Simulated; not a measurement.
# In_Ga in Ga2O3 (R-3c), charge 0, part 2 of 2

How does the lattice of Ga2O3 (R-3c) respond to In_Ga at charge 0, and which states lie at the filling edge? The model is a cell of 80 host atoms with 1 Ga taken out and 1 In put in.

Plane-wave PAW DFT, PBEsol; relaxation and single points of a defect supercell.

So far: The structure; Relaxation, PBEsol.

### Step 3. Single point

Level of this step: plane-wave PAW DFT, PBEsol; single point of a neutral defect supercell on the structure relaxed with PBEsol; PAW set soft_1.

The relaxed structure is kept and the sampling changed to a 2×2×2 shifted mesh. This run also reports how far each state near the gap is spread.

The sampling is now a 2×2×2 shifted mesh.

Input file q0.point/input.yaml:

```yaml
crystal:
  checkpoint: "../q0.relax.run"
  host: checkpoint
basis:
  ecutwfc: 420
  xc_grid: 2
hamiltonian:
  xc: pbesol
  pseudopotentials: { kind: paw, paw: { folder: soft_1 }, xc_functional: pbe }
kpoints:
  mp_grid: { grid: [2, 2, 2], shift: [0.5, 0.5, 0.5] }
scf:
  occupations: { method: fermi_dirac, width: 0.01 }
  max_iter: 60
output:
  forces: true
  eigenvalues: true
  charged_corrections:
    epsilon: [4.48, 4.48, 4.34]
    static_epsilon: [13.08, 13.08, 18.82]
    defect_position: [0.572138, 0.572138, 0.572138]
  eigenstates: { localisation: true }
  populations: true
  band_densities: [{ bands: [v1, v1] }, { bands: [c1, c1] }]
  write_density: true
  write_potential: true
  volumetric_format: npy
checkpoint:
  read: "../q0.relax.run"
  write: "../q0.point.run"
  compress: false
  write_wavefunctions: false
  write_every: 100000
```

Started as:

```bash
$ dft run input.yaml --threads 4 --pin off --max-ram 15073MiB --backend cpu --events-out ev --progress --plain --runs-dir out
```

Numbers of over 12 decimals in the logs are rounded to 6 here.

What it wrote:

```text
[...]
crystal.checkpoint: the structure is that of <dir>, a `relax` run, at its step 5: its result, under pbesol at a charge of 0 e; 80 atoms read, 0 with a starting moment; crystal.structure_sha256 for this input is
[...]
Crystal: 80 atoms, lattice volume = 776.784 Å³
Basis set: ecut = 420 eV, 15215 PW (Γ), exchange–correlation on 144×144×144 points (8 copies of the dense FFT grid, shifted against one another)
Bands: 432, of which v1, the nominal top of the filled ones, is band 352 counted from 1 (351 counted from 0)
Symmetry: 1 space group operations
[...]
k-points: 4 of 8 (time reversal used)
[...]
SCF iter   6: F=-148515.350170 eV  HF=-148515.350170 eV  |F-HF|=3.04e-8  |Δ(HF+E_count)|=   8.59e-7  Δρ=2.83e-6  dr2=7.89e-8  ethr=1.42e-11  ⟨swp⟩=5.2  Hψ=11165  notcnv=0
SCF 1 converged in 6 iterations: F = -148515.350170 eV  dr2 = 7.89e-8
[...]
SCF converged after 6 iterations
Free energy (F): -148515.350170 eV
[...]
Internal energy: -148515.350170 eV  (E = F + TS)
E sigma→0 (E₀):  -148515.350170 eV
Fermi energy:    10.655438 eV
[...]
--- Forces (eV/Å), atoms counted from 1 ---
  atom   1  Ga     0.00135858    -0.00057484     0.00528028
  atom   2  Ga    -0.00002964    -0.00210627     0.00126414
  [... 8 atoms left out ...]
  atom  11  Ga    -0.01026025     0.00466325    -0.00287114
  [... 23 atoms left out ...]
  atom  35  O     -0.03466199     0.02485016    -0.00257231
  [... 3 atoms left out ...]
  atom  39  O      0.01074754     0.01868255     0.00083832
  [... 1 atom left out ...]
  atom  41  Ga    -0.00548663    -0.00157498    -0.00189024
  [... 15 atoms left out ...]
  atom  57  O      0.00028405    -0.03256902     0.00274177
  [... 2 atoms left out ...]
  atom  60  O     -0.01845076    -0.00066612     0.00097403
  [... 5 atoms left out ...]
  atom  66  O      0.03529107     0.01174908    -0.00239594
  [... 1 atom left out ...]
  atom  68  O      0.01488118    -0.01450971     0.00179154
  [... 4 atoms left out ...]
  atom  73  In    -0.00489080    -0.00178296     0.00541497
  atom  74  Ga    -0.00211871    -0.00632809    -0.01658031
  [... 6 atoms left out ...]
  max |Σ_I F_I| component: 1.56e-5 eV/Å
--- Band table (eV) ---
[...]
[... further k-points left out ...]
--- Löwdin populations: 80 sites ---
  site symbol       q [e]
     0     Ga     11.9862
     1     Ga     11.9768
  [... 8 atoms left out ...]
    10     Ga     11.9823
  [... 23 atoms left out ...]
    34      O      6.6648
  [... 3 atoms left out ...]
    38      O      6.6624
  [... 1 atom left out ...]
    40     Ga     11.9824
  [... 15 atoms left out ...]
    56      O      6.6647
  [... 2 atoms left out ...]
    59      O      6.6624
  [... 5 atoms left out ...]
    65      O      6.6648
  [... 1 atom left out ...]
    67      O      6.6623
  [... 4 atoms left out ...]
    72     In     11.7932
    73     Ga     11.9850
  [... 6 atoms left out ...]
  spilling = 0.002511 (of n_electrons = 704.000000)
--- Band densities, each state counted as filled ---
  window                                       electrons  max residual (eV)  cut levels
  bands: [v1, v1]                               2.000000             2.3e-9           0
  bands: [c1, c1]                               2.000000             5.1e-5           0
```

Wall time 2.4 min (4 threads of Arm Neoverse V1, shared host); peak memory 5.8 GiB; 9.3 min of CPU time.

Under PBEsol at a 2×2×2 shifted mesh the largest force component on this structure is 0.04 eV/Å.

States next to the filling edge at the first k-point, on the run's own zero (eigenstates.tsv). The participation number counts the atoms that a state is spread over, of 80; bands count from 0.

```csv
spin,band,energy (eV),occupation,participation,largest share on,share
both,346,8.877,2.00,36.2,O46,0.06
both,347,8.895,2.00,35.2,O30,0.05
both,348,8.907,2.00,43.7,O75,0.04
both,349,8.907,2.00,37.7,O50,0.05
both,350,8.997,2.00,24.5,O35,0.07
both,351,9.025,2.00,22.9,O39,0.08
both,352,12.251,0.00,79.5,In73,0.02
both,353,14.079,0.00,78.9,In73,0.02
both,354,15.177,0.00,26.8,In73,0.14
both,355,15.180,0.00,68.2,Ga41,0.03
both,356,15.225,0.00,68.5,Ga44,0.02
```

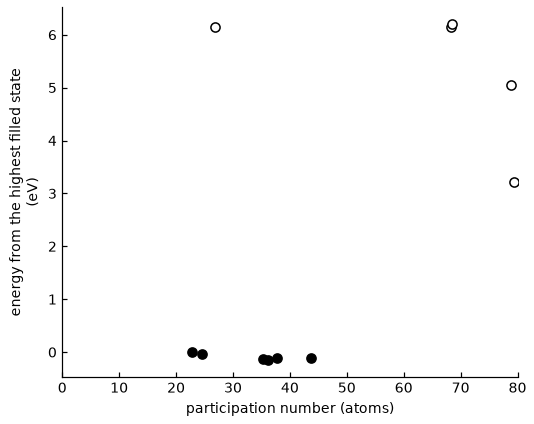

States next to the filling edge at the first k-point: energy against spread. Filled marks are occupied, open marks empty.

Under PBEsol at the first k-point of a 2×2×2 shifted mesh, the highest filled state is spread over 23 of 80 atoms, and the lowest empty one, 3.23 eV above it, is spread over 79 of 80 atoms.

Löwdin populations of the atoms near the centre, and their excess over far atoms of the same element, which can also hold differences between inequivalent host sites (the log counts sites from 0):

```
atom  distance from the centre (Å)  electrons  excess
In73                          0.08     11.793       -
 O57                          2.09      6.665   0.020
 O35                          2.09      6.665   0.020
 O66                          2.09      6.665   0.020
 O39                          2.15      6.662   0.017
 O60                          2.15      6.662   0.017
 O68                          2.15      6.662   0.017
Ga74                          2.85     11.985   0.008
```

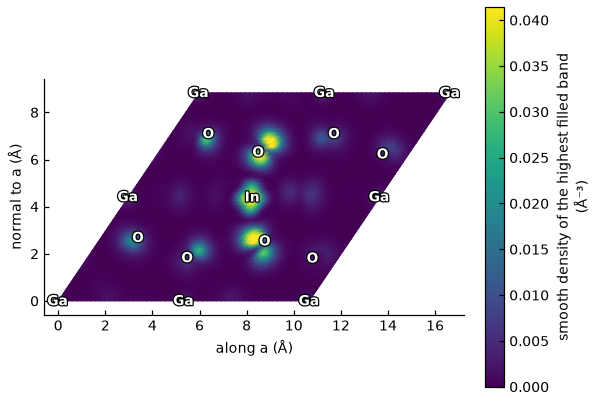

Smooth density of the highest filled band in the ac plane at fractional y = 0.572, through the centre, with atoms of Ga and O and In within 0.45 Å of it.

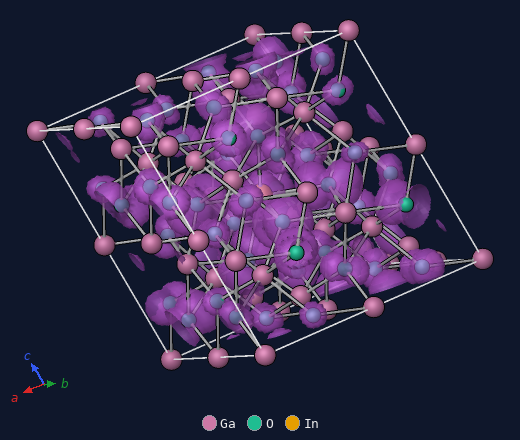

Surface of smooth density of the highest filled band = 0.0073 Å⁻³, which holds about 70 % of the integral of its size. Bonds to atoms that aren't drawn are left out.

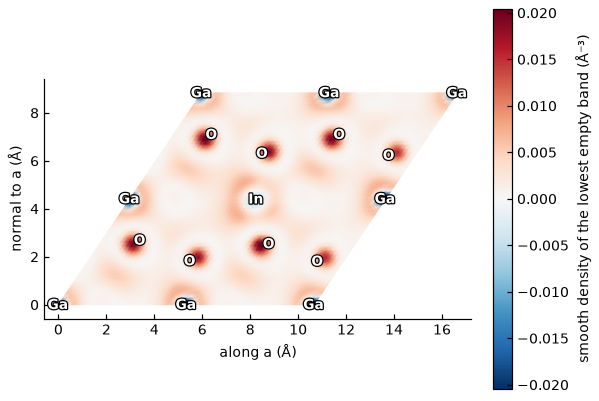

Smooth density of the lowest empty band in the ac plane at fractional y = 0.572, through the centre, with atoms of Ga and O and In within 0.45 Å of it.

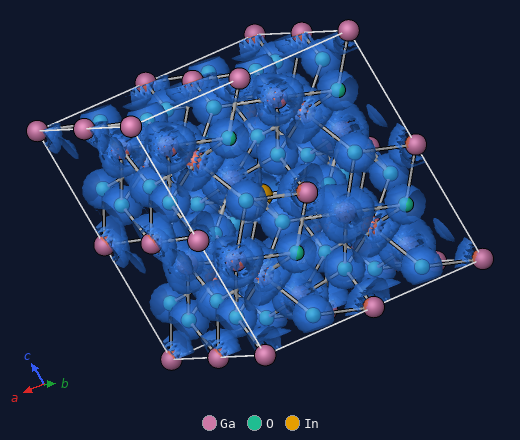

Surfaces of smooth density of the lowest empty band = ±0.005 Å⁻³, which hold about 50 % of the integral of its size. The two colours are the two signs. Bonds to atoms that aren't drawn are left out.

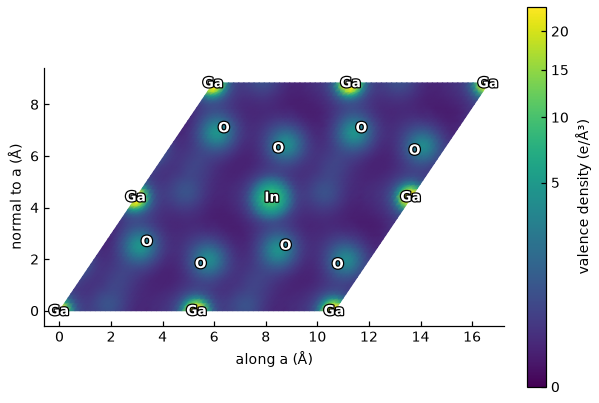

Valence density in the ac plane at fractional y = 0.572, through the centre, with atoms of Ga and O and In within 0.45 Å of it. It is the smooth field of the valence electrons, not physical close to the nuclei. The colour scale is stretched toward low values.

### Step 4. Summary of results

- charge: 0
- total moment: none, the run has no spin polarisation
- energy gained in the first finished relaxation of this state as set up: 2.38 eV, from the randomly displaced start
- largest displacement from the ideal sites: 0.16 Å
- neighbours of In73: O 2.06, O 2.06, O 2.06, O 2.21, O 2.21, O 2.21 Å
- move of In73 off its site: 0.08 Å
- highest filled state at the first k-point: spread over 23 of 80 atoms
- lowest empty state at the first k-point: 3.23 eV above it, spread over 79 of 80 atoms

**Reading.** At charge 0 the cell relaxes by 2.38 eV from its start (a figure that depends in part on that start) in its first finished relaxation; after the last one (PBEsol) atoms stand up to 0.16 Å from the ideal sites; at the first k-point the highest filled state is spread over 23 of 80 atoms and the lowest empty one lies 3.23 eV above it. place-levels (PBEsol) holds charge 0 at 0 μB, and puts (+1/0) at 0.00 eV (with band filling) and (0/−1) at 2.71 eV (with band filling) above the valence top, with a gap of 2.70 eV. The energy fell by 2.381 eV from the randomly displaced start; against the sites as typed, O66 ends farthest off, by 0.16 Å, once the mean shift is taken out. Keep in mind: PBEsol makes the gap too small and tends to spread out bound carriers; spin–orbit coupling, which can matter with heavy atoms, is left out.

[Logs are printed without paths, hosts, clocks, repeated set-up lines and the standing remarks that a program may print on its own settings, such as how far it seeks lower states.]

[Hosts, paths, dates, database ids (printed as entryN), source tags and the programs' standing remarks are cut or masked in the printed files.]

[A defect's name tells the site on which it was built; relaxed atoms can leave that site.]

[For some hosts the program warned that the k-mesh of the response run may be too coarse for force constants and the static dielectric constant; such warnings are not shown here.]
